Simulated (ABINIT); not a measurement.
# CdI2 (P-3m1): ε∞ along x against volume

The cell of CdI2 (P-3m1) is scaled evenly and the response computed anew at each volume, on one mesh. The atoms keep their fractional positions. x, y and z are the Cartesian axes of the input cell.

It takes space group P-3m1 (No. 164, trigonal). Conventional cell: a = 4.244 Å, b = 4.244 Å, c = 6.859 Å, α = 90.00°, β = 90.00°, γ = 120.00°. Around I on site d lie 3 Cd at 2.99 Å. Cd on site a is surrounded by 6 I at 2.99 Å.

Method: ABINIT 10.8.3, PBE, independent particles, k-mesh 9×9×5, Lorentzian half width 0.04 eV.

Launch of the response step: `optic optic.abi`. The series took 39.3 min in all, its band step included, on 4 threads of Intel(R) Xeon(R) Processor @ 2.70GHz (shared host).

```
V/V₀  V (Å³, primitive cell)  ε∞ along x
0.94                  100.57      6.1432
0.97                  103.78      6.0691
1.00                  106.99      6.0053
1.03                  110.20           ?
1.06                  113.41      5.9176
```

For small changes the quantity should be close to linear in ln V.

Working, on the rows shown:

| x = ln(V/V₀) | y = ε∞ along x |
| --- | --- |
| -0.0618754 | 6.1432 |
| -0.0304592 | 6.0691 |
| 0 | 6.0053 |
| 0.0582689 | 5.9176 |

Means: x̄ = -0.0085164, ȳ = 6.0338. Σ(x − x̄)(y − ȳ) = -0.01462, Σ(x − x̄)² = 0.007861. Slope = -0.01462 / 0.007861 = -1.859; intercept = ȳ − slope · x̄ = 6.018. The line misses the rows shown by at most 0.013.

Problem. Predict the last column of the withheld row from the fit.

Solution. At x = 0.029559 the line gives y = 5.963. The run gave 5.9561, so the interpolation is off by 0.0069, 3 % of the range in the table.

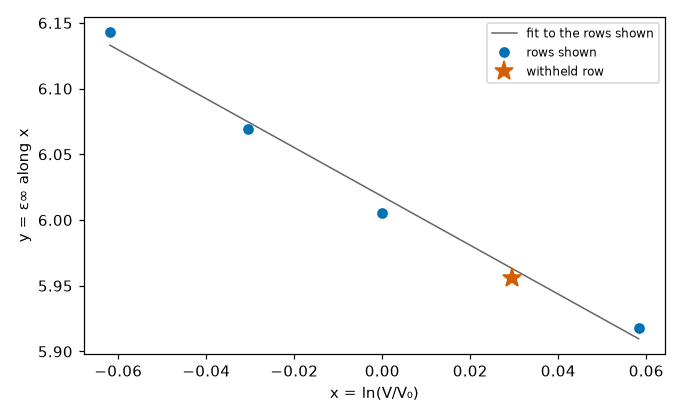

Between the rows on either side of x = 0 the slope is (5.9561 − 6.0691) / (0.029559 − (-0.030459)) = -1.883. So d ln ε∞/d ln V = -0.31 at V₀: ε∞ rises under slight compression. The cell comes from an older database entry, whose edges can be off by a per cent or so. Excitons are left out and so are local fields; PBE gaps are as a rule too small. The values come from a sum over the points of one k-mesh and carry its error, which grows as the direct gap shrinks. Spin-orbit coupling is left out.

[Logs are printed without paths, hosts, clocks, repeated set-up lines and the standing remarks that a program may print on its own settings, such as how far it seeks lower states.]
